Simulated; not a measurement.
# FeNH (singlet): the correlation ladder at distance Fe1–N2 = 1.720 Å, def2-SVP, part 2 of 2

Gaussian basis; def2-SVP, core rule «outside noble gas», up to 10 orbitals frozen. The steps go on from the part before.

## Step 7: CCSDT(Q) on UHF

in.yaml

```yaml
crystal:
  periodic: [false, false, false]
  atoms:
    - {symbol: Fe, position_ang: [0.000000, 0.000000, -1.486399]}
    - {symbol: N, position_ang: [0.000000, 0.000000, 0.233601]}
    - {symbol: H, position_ang: [0.000000, 0.000000, 1.252799]}
basis:
  gaussian: {orbitals: def2-SVP}
magnetization: {spin_polarized: true, initial_magnetization: 0}
correlation: {method: ccsdt_q, electrons: outside_noble_gas}
```

On the command line:

```bash
dft run in.yaml --threads 1 --pin off --events-out ev --progress --plain --max-ram 2393MiB
```

What it wrote, shortened:

```text
Functional definition: HF
  name "HF"
  cite "Fock, Z. Phys. 61, 126 (1930) doi:10.1007/BF01340294"
  parent pbe
[...]
897 factors; integrals over basis functions are off by at most 1.7e-7 eV
[...]
mean field -35839.89546445 eV, -1317.0918651648 hartree, gradient 4.5e-8 eV, S^2 2.900443; 108 other end points of the search recorded, 0 dependent functions left out
determinant -35839.89546445 eV, -1317.0918651648 hartree, with singles and doubles -35848.34878057 eV, -1317.4025188026 hartree
determinant -35839.81217479 eV, -1317.0888043262 hartree, with singles and doubles -35847.83922865 eV, -1317.3837931148 hartree
determinant -35839.81097875 eV, -1317.0887603726 hartree, with singles and doubles -35847.83350034 eV, -1317.3835826031 hartree
determinant -35839.79084144 eV, -1317.0880203403 hartree, with singles and doubles -35848.30369143 eV, -1317.4008618070 hartree
[...]
determinant -35838.09013057 eV, -1317.0255203685 hartree, with singles and doubles -35848.48269043 eV, -1317.4074398989 hartree
determinant -35837.98782064 eV, -1317.0217605479 hartree, with singles and doubles -35848.33868720 eV, -1317.4021478778 hartree
10 core orbitals not correlated: weight in the atoms' cores, before any rotation towards them, 0.999 or more for the frozen orbitals, at most 0.000 for the correlated occupied ones
reference -35839.89546445 eV, -1317.0918651648 hartree; 7, 7 occupied and 33, 33 virtual orbitals, 897 factors
second order -7.03595270 eV of doubles, -0.00000000 eV of singles
cycle   1  -7.37511916 eV  change   -3.4e-1 eV  update   1.2e-1
[...]
cycle  54  -9.93925758 eV  change   -1.0e-6 eV  update   1.1e-6
perturbative correction -0.36155332 eV, -0.0132868396 hartree
WARN: the results are in doubt because among natural orbitals the method converges to other amplitudes
Total energy: -35850.19627535 eV, -1317.4704129835 hartree
In doubt: among natural orbitals the method converges to other amplitudes
```

It took 4.8 min on 1 thread of Intel Xeon 6975P-C, shared host; peak memory 0.85 GiB.

From the report: ⟨S²⟩ of the determinant 2.900 (pure singlet: 0.00); correlation -10.3008 eV; T1 0.126; largest double amplitude 0.52. The determinant is far from a pure spin state, so its energy mixes those of several spin states (harmless only where they are near-degenerate, as at dissociation). The program marks this result as in doubt; its last lines say why.

## Step 8: CASSCF and MRCISD+Q, 2 electrons in 2 orbitals

in.yaml: that of step 7 with these lines changed.

```diff
@@ -8,3 +8,2 @@
   gaussian: {orbitals: def2-SVP}
-magnetization: {spin_polarized: true, initial_magnetization: 0}
-correlation: {method: ccsdt_q, electrons: outside_noble_gas}
+correlation: {method: fic_mrcisd_q, electrons: outside_noble_gas, active_space: {window: {electrons: 2, orbitals: 2}}}
```

Launched as before.

What it wrote, shortened:

```text
Functional definition: HF
  name "HF"
  cite "Fock, Z. Phys. 61, 126 (1930) doi:10.1007/BF01340294"
  parent pbe
[...]
530 factors; integrals over basis functions are off by at most 7.9e-4 eV
[...]
mean field -35835.20903679 eV, -1316.9196421249 hartree, gradient 3.7e-6 eV, S^2 0.000000; 16 other end points of the search recorded, 0 dependent functions left out; unrestricted orbitals would lower it
reference -35834.93852568 eV, -1316.9097010249 hartree; 17, 17 occupied and 33, 33 virtual orbitals, 530 factors
state -35837.12005754 eV, -1316.9898708421 hartree
contracted CI cycle   1: correlation 0.00000000 eV, 0.0000000000 hartree, residual 3.21e1 eV
contracted CI cycle   2: correlation -8.25591522 eV, -0.3033992884 hartree, residual 5.30e0 eV
contracted CI cycle   3: correlation -8.63484923 eV, -0.3173248563 hartree, residual 1.83e0 eV
[...]
contracted CI cycle   8: correlation -7.78933328 eV, -0.2862527183 hartree, residual 9.60e-2 eV
contracted CI cycle   9: correlation -7.78949515 eV, -0.2862586669 hartree, residual 3.96e-2 eV
contracted CI cycle  10: correlation -7.78953047 eV, -0.2862599649 hartree, residual 1.96e-2 eV
contracted CI cycle  11: correlation -7.78953886 eV, -0.2862602730 hartree, residual 9.22e-3 eV
contracted CI cycle  12: correlation -7.78954074 eV, -0.2862603424 hartree, residual 4.82e-3 eV
contracted CI cycle  13: correlation -7.78954126 eV, -0.2862603615 hartree, residual 2.48e-3 eV
contracted CI cycle  14: correlation -7.78954139 eV, -0.2862603660 hartree, residual 1.13e-3 eV
contracted CI cycle  15: correlation -7.78954142 eV, -0.2862603671 hartree, residual 5.94e-4 eV
state -35837.08284713 eV, -1316.9885033847 hartree; corrected -35845.97342041 eV, -1317.3152259267 hartree
state -35837.12005754 eV, -1316.9898708421 hartree; corrected -35846.97149695 eV, -1317.3519045628 hartree
Total energy: -35846.97149695 eV, -1317.3519045628 hartree
```

Run time: 12 s. Hardware: 1 thread of Intel Xeon 6975P-C, shared host.

From the report: 4 determinants; active occupations 1.50, 0.50.

## Step 9: CASSCF and NEVPT2, 2 electrons in 2 orbitals

in.yaml: that of step 8 with these lines changed.

```diff
@@ -8,2 +8,2 @@
   gaussian: {orbitals: def2-SVP}
-correlation: {method: fic_mrcisd_q, electrons: outside_noble_gas, active_space: {window: {electrons: 2, orbitals: 2}}}
+correlation: {method: sc_nevpt2, electrons: outside_noble_gas, active_space: {window: {electrons: 2, orbitals: 2}}}
```

The command is unchanged.

What it wrote, shortened:

```text
Functional definition: HF
  name "HF"
  cite "Fock, Z. Phys. 61, 126 (1930) doi:10.1007/BF01340294"
  parent pbe
[...]
530 factors; integrals over basis functions are off by at most 7.9e-4 eV
[...]
mean field -35835.20903679 eV, -1316.9196421249 hartree, gradient 3.7e-6 eV, S^2 0.000000; 16 other end points of the search recorded, 0 dependent functions left out; unrestricted orbitals would lower it
reference -35834.93852568 eV, -1316.9097010249 hartree; 17, 17 occupied and 33, 33 virtual orbitals, 530 factors
state -35837.12005754 eV, -1316.9898708421 hartree
state -35837.12005754 eV, -1316.9898708421 hartree; corrected -35846.38687779 eV, -1317.3304202051 hartree
state -35837.08284713 eV, -1316.9885033847 hartree
state -35837.08284713 eV, -1316.9885033847 hartree; corrected -35844.56825363 eV, -1317.2635869999 hartree
state -35837.12005754 eV, -1316.9898708421 hartree; corrected -35846.38687779 eV, -1317.3304202051 hartree
Total energy: -35846.38687779 eV, -1317.3304202051 hartree
```

Run time: 12 s. Hardware: 1 thread of Intel Xeon 6975P-C, shared host.

From the report: 4 determinants; active occupations 1.50, 0.50.

## Step 10: CASSCF and NEVPT2, 14 electrons in 11 orbitals

in.yaml: that of step 9 with these lines changed.

```diff
@@ -8,2 +8,2 @@
   gaussian: {orbitals: def2-SVP}
-correlation: {method: sc_nevpt2, electrons: outside_noble_gas, active_space: {window: {electrons: 2, orbitals: 2}}}
+correlation: {method: sc_nevpt2, electrons: outside_noble_gas, active_space: {window: {electrons: 14, orbitals: 11}, shells: [{species: Fe, l: s, shell: 4}, {species: Fe, l: d, shell: 3}, {species: H, l: s, shell: 1}, {species: "N", l: s, shell: 2}, {species: "N", l: p, shell: 2}]}}
```

Launched as before.

What it wrote, shortened:

```text
Functional definition: HF
  name "HF"
  cite "Fock, Z. Phys. 61, 126 (1930) doi:10.1007/BF01340294"
  parent pbe
[...]
897 factors; integrals over basis functions are off by at most 1.7e-7 eV
[...]
mean field -35835.20919499 eV, -1316.9196479386 hartree, gradient 4.1e-6 eV, S^2 0.000000; 17 other end points of the search recorded, 0 dependent functions left out; unrestricted orbitals would lower it
reference -35835.20919499 eV, -1316.9196479386 hartree; 17, 17 occupied and 33, 33 virtual orbitals, 897 factors
state -35840.70920817 eV, -1317.1217696950 hartree
state -35840.70920817 eV, -1317.1217696950 hartree; corrected -35847.21592376 eV, -1317.3608870825 hartree
Total energy: -35847.21592376 eV, -1317.3608870825 hartree
Checks for a lower state left out: starts, orbital_swaps
```

It took 49 s on 1 thread of Intel Xeon 6975P-C, shared host.

From the report: 54,692 determinants; active occupations 1.99, 1.97, 1.93, 1.93, 1.76, 1.74, 1.74, 0.33, 0.33, 0.26, 0.02.

## Step 11: How many determinants matter

Natural occupations of the CASSCF valence state about the gap (report; correlated orbitals 3 to 11): 1.928, 1.928, 1.764, 1.736, 1.736, 0.330, 0.330, 0.263, 0.023. The count of effectively unpaired electrons, Σ n²(2 − n)², is 1.46; a single determinant of this spin has 0.

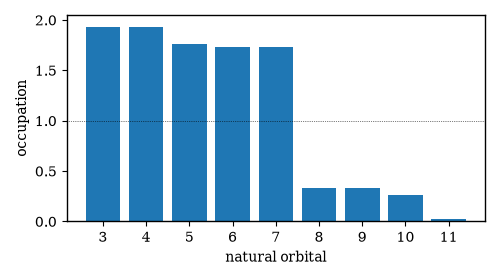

Natural occupations of the CASSCF valence state.

## Step 12: Misses and costs

No level here is safe as a reference; RCCSDT(Q) serves as a yardstick only. Rows without a time come out of other runs: HF, MP2 and CCSD of CCSD(T), CCSDT of CCSDT(Q), CASSCF and MRCISD of the multireference runs.

Differences are taken before rounding.

```
        method  energy from the lowest RHF (meV)  from RCCSDT(Q) (meV)     time
           RHF                               0.0              +15057.1         
           UHF                           -4686.3              +10370.8         
          RMP2                          -10222.5               +4834.6         
          UMP2                          -11722.2               +3334.9         
          CISD                           -9605.4               +5451.7    4.1 s
         RCCSD                          -11533.1               +3524.0         
         UCCSD                          -13521.1               +1536.1         
      RCCSD(T)                          -13302.1               +1755.1     20 s
      UCCSD(T)                          -14271.4                +785.7     87 s
        RCCSDT                          -13105.1               +1952.0         
        UCCSDT                          -14625.7                +431.4         
     RCCSDT(Q)                          -15057.1                     0     41 s
     UCCSDT(Q)                          -14987.2                 +69.9  4.8 min
   CASSCF pair                           -1911.0              +13146.1         
   NEVPT2 pair                          -11177.8               +3879.3     12 s
   MRCISD pair                          -10644.6               +4412.5         
 MRCISD+Q pair                          -11762.5               +3294.6     12 s
CASSCF valence                           -5500.2               +9556.9         
NEVPT2 valence                          -12006.9               +3050.2     49 s
```

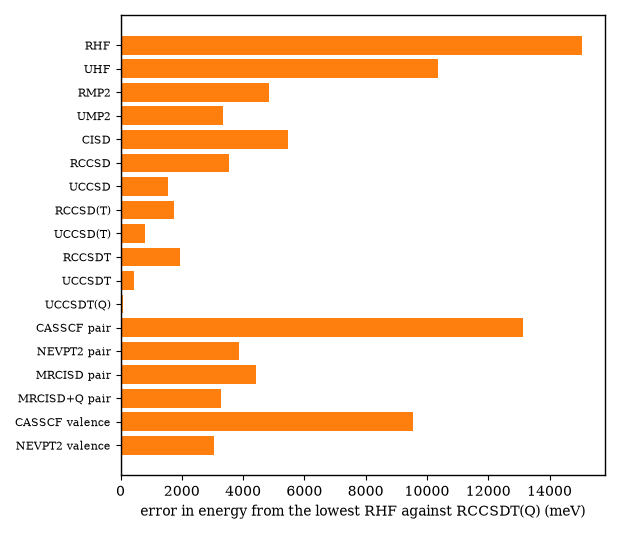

Deviations from RCCSDT(Q), method by method.

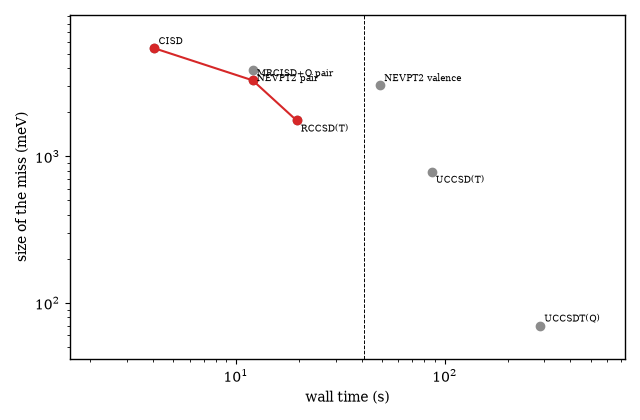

Miss against cost. Red marks the levels that no quicker level drawn beats (of those quicker than the yardstick), and the dashed line is the time of RCCSDT(Q). Times are from a shared host.

The program flags RCCSD(T), UCCSD(T), RCCSDT(Q), UCCSDT(Q) as in doubt (see the logs), so the zero of the table is itself unsure.

## Step 13: Results

The summary covers parts 1 to 2.

| quantity | value |
| --- | --- |
| RCCSDT(Q) below the RHF energy | -15.0571 eV |
| RMP2 from RCCSDT(Q) | +4834.6 meV |
| UMP2 from RCCSDT(Q) | +3334.9 meV |
| RCCSD from RCCSDT(Q) | +3524.0 meV |
| RCCSD(T) from RCCSDT(Q) | +1755.1 meV |
| UCCSD(T) from RCCSDT(Q) | +785.7 meV |
| UCCSDT(Q) from RCCSDT(Q) | +69.9 meV |
| NEVPT2 pair from RCCSDT(Q) | +3879.3 meV |
| MRCISD+Q pair from RCCSDT(Q) | +3294.6 meV |
| NEVPT2 valence from RCCSDT(Q) | +3050.2 meV |
| T1 diagnostic | 0.177 |
| effectively unpaired electrons | 1.46 |

RCCSD(T) lands +1755.1 meV from the yardstick (11.7 % of the correlation energy). CCSD(T) misses by +1755.1 meV on the restricted determinant and by +785.7 meV on the unrestricted one; the two need not hold the same state or core. With 1.5 effectively unpaired electrons against 0 the state is strongly multireference. Warnings: restricted reference is unstable; spin contamination; large T1 diagnostic.
